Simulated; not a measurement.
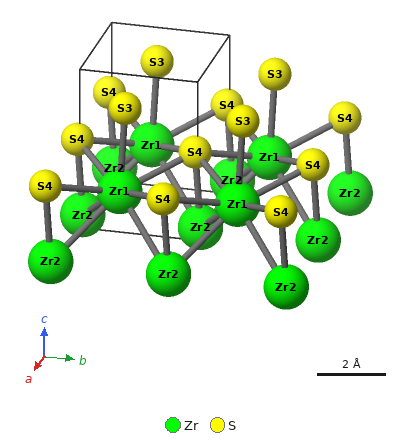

**Figure 1.** The structure as given in the input (ball-and-stick view of the cell of the calculation, repeated 2 × 2 × 1, seen at an oblique angle; atoms are numbered from 1 in the order of the input). An atom can appear more than once, as a periodic image.

Single-point calculation of ZrS

- system: ZrS (C2/m, 4 atoms in the cell)
- method: DFT LDA, scalar-relativistic, plane waves, PAW, PAW set soft_1, no spin polarisation

The structure derives from an entry of the Crystallography Open Database. Figures and captions count atoms from 1; the log counts them from 0 in places.

### The input
```yaml
crystal:
  lattice:
    - [0.0, -2.5671447269, -2.5671447269]
    - [0.0, 2.5671447269, -2.5671447269]
    - [5.1342894538, 0.0, 0.0]
  atoms:
    - { symbol: Zr, position: [0.519437938, 0.480562062, 0.4213133573] }
    - { symbol: Zr, position: [-0.019437938, 0.019437938, 0.0786866427] }
    - { symbol: S, position: [0.4837472575, 0.5162527425, -0.0619314065] }
    - { symbol: S, position: [0.0162527425, -0.0162527425, 0.5619314065] }
basis:
  ecutwfc: 420
kpoints:
  mp_grid: { grid: [12, 12, 10] }
hamiltonian:
  xc: lda
  pseudopotentials: { kind: paw, paw: { folder: soft_1 } }
scf:
  occupations: { method: gaussian, width: 0.15 }
output:
  forces: true
  stress: true
  eigenvalues: true
  write_density: true
  write_potential: true
  elf: true
  volumetric_format: npy
```

Run on 2 threads of Arm Neoverse N1, 98 GiB of memory available, shared host.

Launched with:
```bash
dft run input.yaml --threads 2 --pin off --max-ram 4096MiB --backend cpu --events-out ev --progress --plain --runs-dir out
```

### What the program printed
```
Warning: [file] the record states the generating functional pbe (its physics header spells it `PBE`), which answers neither for hamiltonian.xc's functional nor for the lda family's — results may be inconsistent (PPs are generated against a specific XC)
Warning: [file] the record states the generating functional pbe (its physics header spells it `PBE`), which answers neither for hamiltonian.xc's functional nor for the lda family's — results may be inconsistent (PPs are generated against a specific XC)
Engine: dft, aarch64-unknown-linux-gnu
Pseudopotentials: kind: paw
Pseudopotential: Zr, paw, valence charge 12, recommended cutoff 420 eV (normal), [file]
Pseudopotential: S, paw, valence charge 6, recommended cutoff 420 eV (normal), [file]
Functional definition: SPW92
  exchange = slater_x
  correlation = pw_c
Crystal: 4 atoms, lattice volume = 67.672 Å³
Basis set: ecut = 420 eV, 1297 PW (Γ)
Bands: 22, of which v1, the nominal top of the filled ones, is band 18 counted from 1 (17 counted from 0)
Symmetry: 4 space group operations
Space group: C2/m (ITA 12), of the structure as read, at distance tolerance 4.1e-5 Å
k-points: 398 of 1440
Non-local potential: Zr, projectors of the file, l = 0: 3, l = 1: 2, l = 2: 2, l = 3: 1
Non-local potential: S, projectors of the file, l = 0: 2, l = 1: 2, l = 2: 1
PAW form: soft (Blöchl's): semilocal exchange-correlation on the pseudo side does not see the compensation charge
PAW frozen core: Zr, regenerated for the run's functional, and the local potential with it (the file was generated under x = pbe(κ = 0.804, μ = 0.2195149727645171), c = pbe(β = 0.06672455060314922))
PAW frozen core: S, regenerated for the run's functional, and the local potential with it (the file was generated under x = pbe(κ = 0.804, μ = 0.2195149727645171), c = pbe(β = 0.06672455060314922))
PAW one-centre angular grid: Zr, 590 points (default); XC on 64 Gauss nodes
PAW one-centre angular grid: S, 110 points (default); XC on 64 Gauss nodes
Initial density: superposition of atomic densities (chi_scale 0.1, normalization cell, long waves kept (reshape's long-wave potential 0.02 eV rms))
Initial wavefunctions: pseudopotential atomic-orbital guess
Functional: x = slater, c = lda
SCF iter   1: F=—  HF=-9902.282492 eV  |F-HF|=—  |Δ(HF+E_count)|=         —  Δρ=5.99e-2  dr2=8.94e0  ethr=3.10e-3  ⟨swp⟩=6.5  Hψ=45178  notcnv=0
preconditioner: auto → Kerker (q_TF=auto, 2.456 Å⁻¹)  [metal: Δε(μ)=0.004 eV  Ē_g=6.990 eV  σ=0.150 eV  W_gap=0.01  n_scr=20 (ndim 8)  ℏωp=20.2 eV  f_vac=0.000  D(μ)=2.57/eV (n_scr^D=20)]
SCF iter   2: F=—  HF=-9900.861659 eV  |F-HF|=—  |Δ(HF+E_count)|=    1.42e0  Δρ=2.89e-2  dr2=2.55e0  ethr=3.10e-3  ⟨swp⟩=3.0  Hψ=18016  notcnv=0
SCF iter   3: F=—  HF=-9900.267235 eV  |F-HF|=—  |Δ(HF+E_count)|=   5.94e-1  Δρ=8.54e-3  dr2=2.06e-1  ethr=3.10e-3  ⟨swp⟩=3.1  Hψ=15177  notcnv=0
SCF iter   4: F=—  HF=-9900.211505 eV  |F-HF|=—  |Δ(HF+E_count)|=   5.57e-2  Δρ=2.18e-3  dr2=3.99e-3  ethr=5.74e-4  ⟨swp⟩=2.1  Hψ=15474  notcnv=0
SCF iter   5: F=—  HF=-9900.210289 eV  |F-HF|=—  |Δ(HF+E_count)|=   1.22e-3  Δρ=3.73e-4  dr2=1.47e-4  ethr=1.11e-5  ⟨swp⟩=2.1  Hψ=12771  notcnv=0
SCF iter   6: F=—  HF=-9900.210289 eV  |F-HF|=—  |Δ(HF+E_count)|=   6.78e-7  Δρ=7.39e-5  dr2=7.18e-6  ethr=4.07e-7  ⟨swp⟩=2.2  Hψ=14038  notcnv=0
SCF iter   7: F=—  HF=-9900.210288 eV  |F-HF|=—  |Δ(HF+E_count)|=   4.73e-7  Δρ=1.21e-5  dr2=8.53e-8  ethr=2.78e-10  ⟨swp⟩=12.2  Hψ=86568  notcnv=0
SCF iter   8: F=-9900.210288 eV  HF=-9900.210288 eV  |F-HF|=7.24e-10  |Δ(HF+E_count)|=   1.73e-9  Δρ=2.03e-6  dr2=2.74e-9  ethr=2.37e-10  ⟨swp⟩=7.3  Hψ=58170  notcnv=0
SCF 1 converged in 8 iterations: F = -9900.210288 eV  dr2 = 2.74e-9
  greatest PAW one-centre occupation: 0.993 electrons in one spin orbital (limit 2), on the Zr atom at site 1 (counted from 0), in its partial waves of l = 0
```

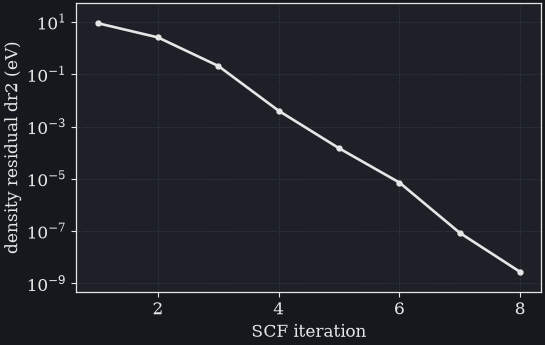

**Figure 2.** Convergence of the self-consistent field: density residual dr2 against the SCF iteration. The residual falls at every step.

```
SCF converged after 8 iterations
Free energy (F): -9900.210288 eV
Harris-Foulkes:  -9900.210288 eV  (|F-HF|=7.24e-10)
Internal energy: -9900.186079 eV  (E = F + TS)
E sigma→0 (E₀):  -9900.198183 eV
Entropy (-TS):   -0.024209 eV (-6.052 meV/atom)
Fermi energy:    14.950793 eV
--- Per-component energies (eV) ---
  E_band       = -111.553394
  E_kinetic    = 859.993521
  E_local      = -1334.797131  (includes V_loc(G=0)·N_el)
  E_nonlocal   = 228.793624
  E_hartree    = 445.250799
  E_xc         = -490.516142
  E_vxc        = -540.007633  (∫ρ·V_xc dr)
  E_paw        = -6872.232014  (= ΣΔE_a)
  E_vpaw       = -216.036867  (= ΣTr[D̂ρ^β])
  E_aug_tail   = -0.000048  (compensation charges beyond the density's cutoff)
  E_ewald      = -2737.725884
  E_core_change = 1.047196  (= ΣΔE_core)
  E_smearing   = -0.024209  (= −TS)
  E_closure    = 0.000000  (closes the sum)
  Σ components = -9900.210288   (vs F -9900.210288, Δ=0.00e0)
--- Forces (eV/Å), atoms counted from 1 ---
  atom   1  Zr     2.48775672    -0.28816143     0.00000000
  atom   2  Zr    -2.48775672     0.28816143     0.00000000
  atom   3  S      0.14989093    -0.10136407     0.00000000
  atom   4  S     -0.14989093     0.10136407     0.00000000
  max |Σ_I F_I| component: 0.00e0 eV/Å
--- Stress (GPa, compression-positive) ---
       17.602639      -0.965115       0.000000
       -0.965116      -5.170477       0.000000
        0.000000       0.000000      -7.286901
  P = ⅓ Tr σ = 1.7151 GPa (17.151 kbar)
--- Band table (eV; the first three rows and the last of 398) ---
  k-point 0: bands = ["-34.2713", "-34.1127", "-12.6445", "-12.5135", "-12.4949", "-12.2817", "-12.1423", "-12.0565", "-0.6825", "0.8677", "8.9188", "10.6411", "10.6873", "11.4763", "11.6155", "11.8602", "12.0125", "14.2404", "14.4715", "14.8509", "15.1132", "15.8923"]
  k-point 1: bands = ["-34.2710", "-34.1130", "-12.6417", "-12.5125", "-12.4933", "-12.2886", "-12.1433", "-12.0590", "-0.6296", "0.8747", "8.7744", "10.5700", "10.6071", "11.4591", "11.5062", "11.9273", "12.0035", "14.2244", "14.4829", "14.8831", "15.0921", "15.7740"]
  k-point 2: bands = ["-34.2701", "-34.1138", "-12.6339", "-12.5097", "-12.4887", "-12.3080", "-12.1462", "-12.0654", "-0.4817", "0.8859", "8.4282", "10.4119", "10.4355", "10.9628", "11.5898", "12.0558", "12.0991", "14.1373", "14.5352", "14.9863", "15.1080", "15.6917"]
  k-point 397: bands = ["-34.1753", "-34.1619", "-12.7797", "-12.7570", "-12.4560", "-12.3950", "-12.2373", "-12.1499", "0.9650", "0.9829", "8.1294", "8.1406", "8.9186", "8.9671", "10.8253", "10.8653", "13.6204", "13.6301", "16.9030", "16.9684", "17.9570", "18.0598"]
```

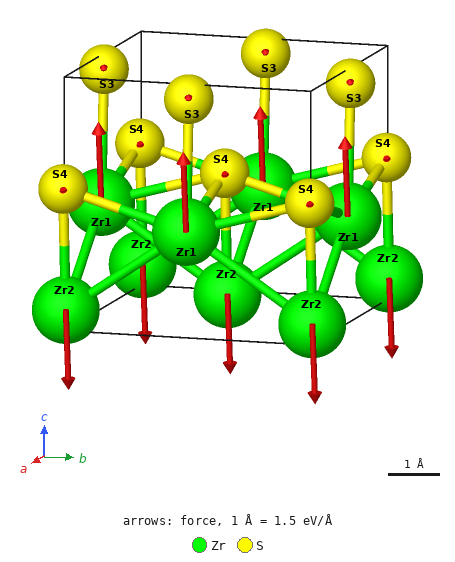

**Figure 3.** Forces on the atoms as red arrows (ball-and-stick view of the cell 2 times as large as that of the calculation, set on its symmetry axes, seen slightly off an axis; atoms are numbered from 1 in the order of the input). The largest act on Zr1, Zr2 (2.50 eV/Å). The geometry is not a stationary point of this energy.

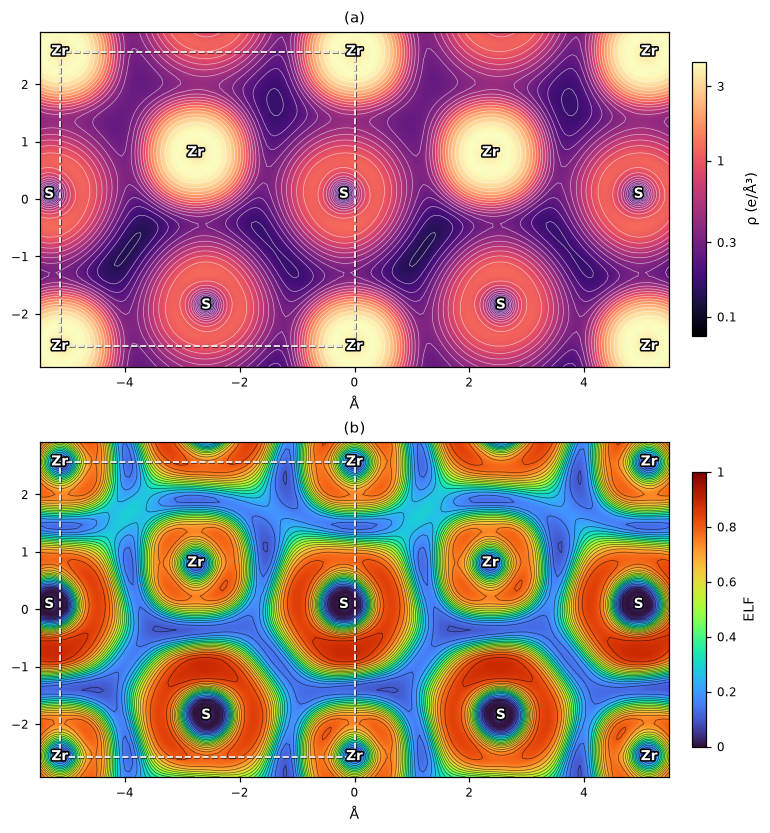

**Figure 4.** (a) valence charge density (pseudo); (b) ELF on the (010) plane of the conventional cell. The section cuts through Zr and S sites. Zr–S (2.49 Å): ρ at the midpoint is about 0.42 e/Å³; the ELF is about 0.20 at the midpoint; a polar contact without a shared pair, in a metal. Zr–Zr (2.95 Å): the density is about 0.27 e/Å³ at the midpoint; the ELF is about 0.30 at the midpoint; no localised pair between them. Zr–S (2.65 Å): ρ at the midpoint is about 0.34 e/Å³; the ELF is about 0.25 at the midpoint; no shared pair; the contact is polar. Away from the nuclei the density in this plane falls to 0.14 e/Å³ at its lowest. The strong features right at Zr lie inside the PAW spheres (semicore, d or f shells) and say nothing about bonding. In a PAW calculation such maps are meaningful between the atoms, not at the nuclei.

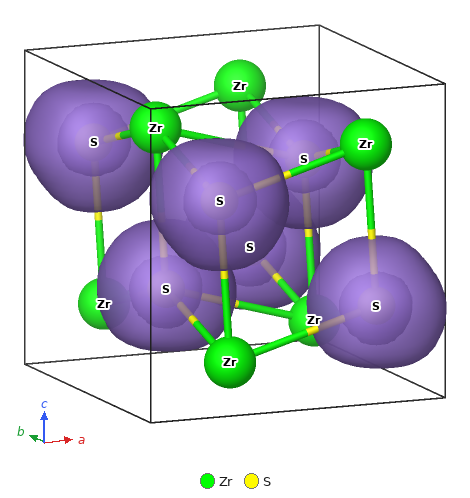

**Figure 5.** Isosurface of the electron localisation function at 0.7 (purple), seen slightly off an axis. Only the valence region is drawn (cores and ρ < 0.01 e/Å³ removed). Sticks mark near contacts. The outline is the cell set on symmetry axes. Values along the shortest contacts: Zr–S (2.49 Å): the ELF is about 0.20 at the midpoint; a polar contact without a shared pair, in a metal. Zr–Zr (2.95 Å): the ELF is about 0.30 at the midpoint (no localised pair between them).

### Summary

```json
{"quantity": "outcome", "value": "converged"}
{"quantity": "space group (tolerance 0.01 Å)", "value": "C2/m (12)"}
{"quantity": "electrons treated", "value": "36"}
{"quantity": "free energy", "value": "−9900.2103 eV"}
{"quantity": "Fermi energy", "value": "14.951 eV"}
{"quantity": "gap on the k-point mesh", "value": "none (metallic)"}
{"quantity": "pressure", "value": "1.72 GPa"}
{"quantity": "largest force (length of the vector)", "value": "2.504 eV/Å"}
{"quantity": "wall time", "value": "52 s (CPU time 1.7 min)"}
{"quantity": "peak memory", "value": "0.63 GiB"}
```

Warnings of the run: the PAW datasets were made with another functional.
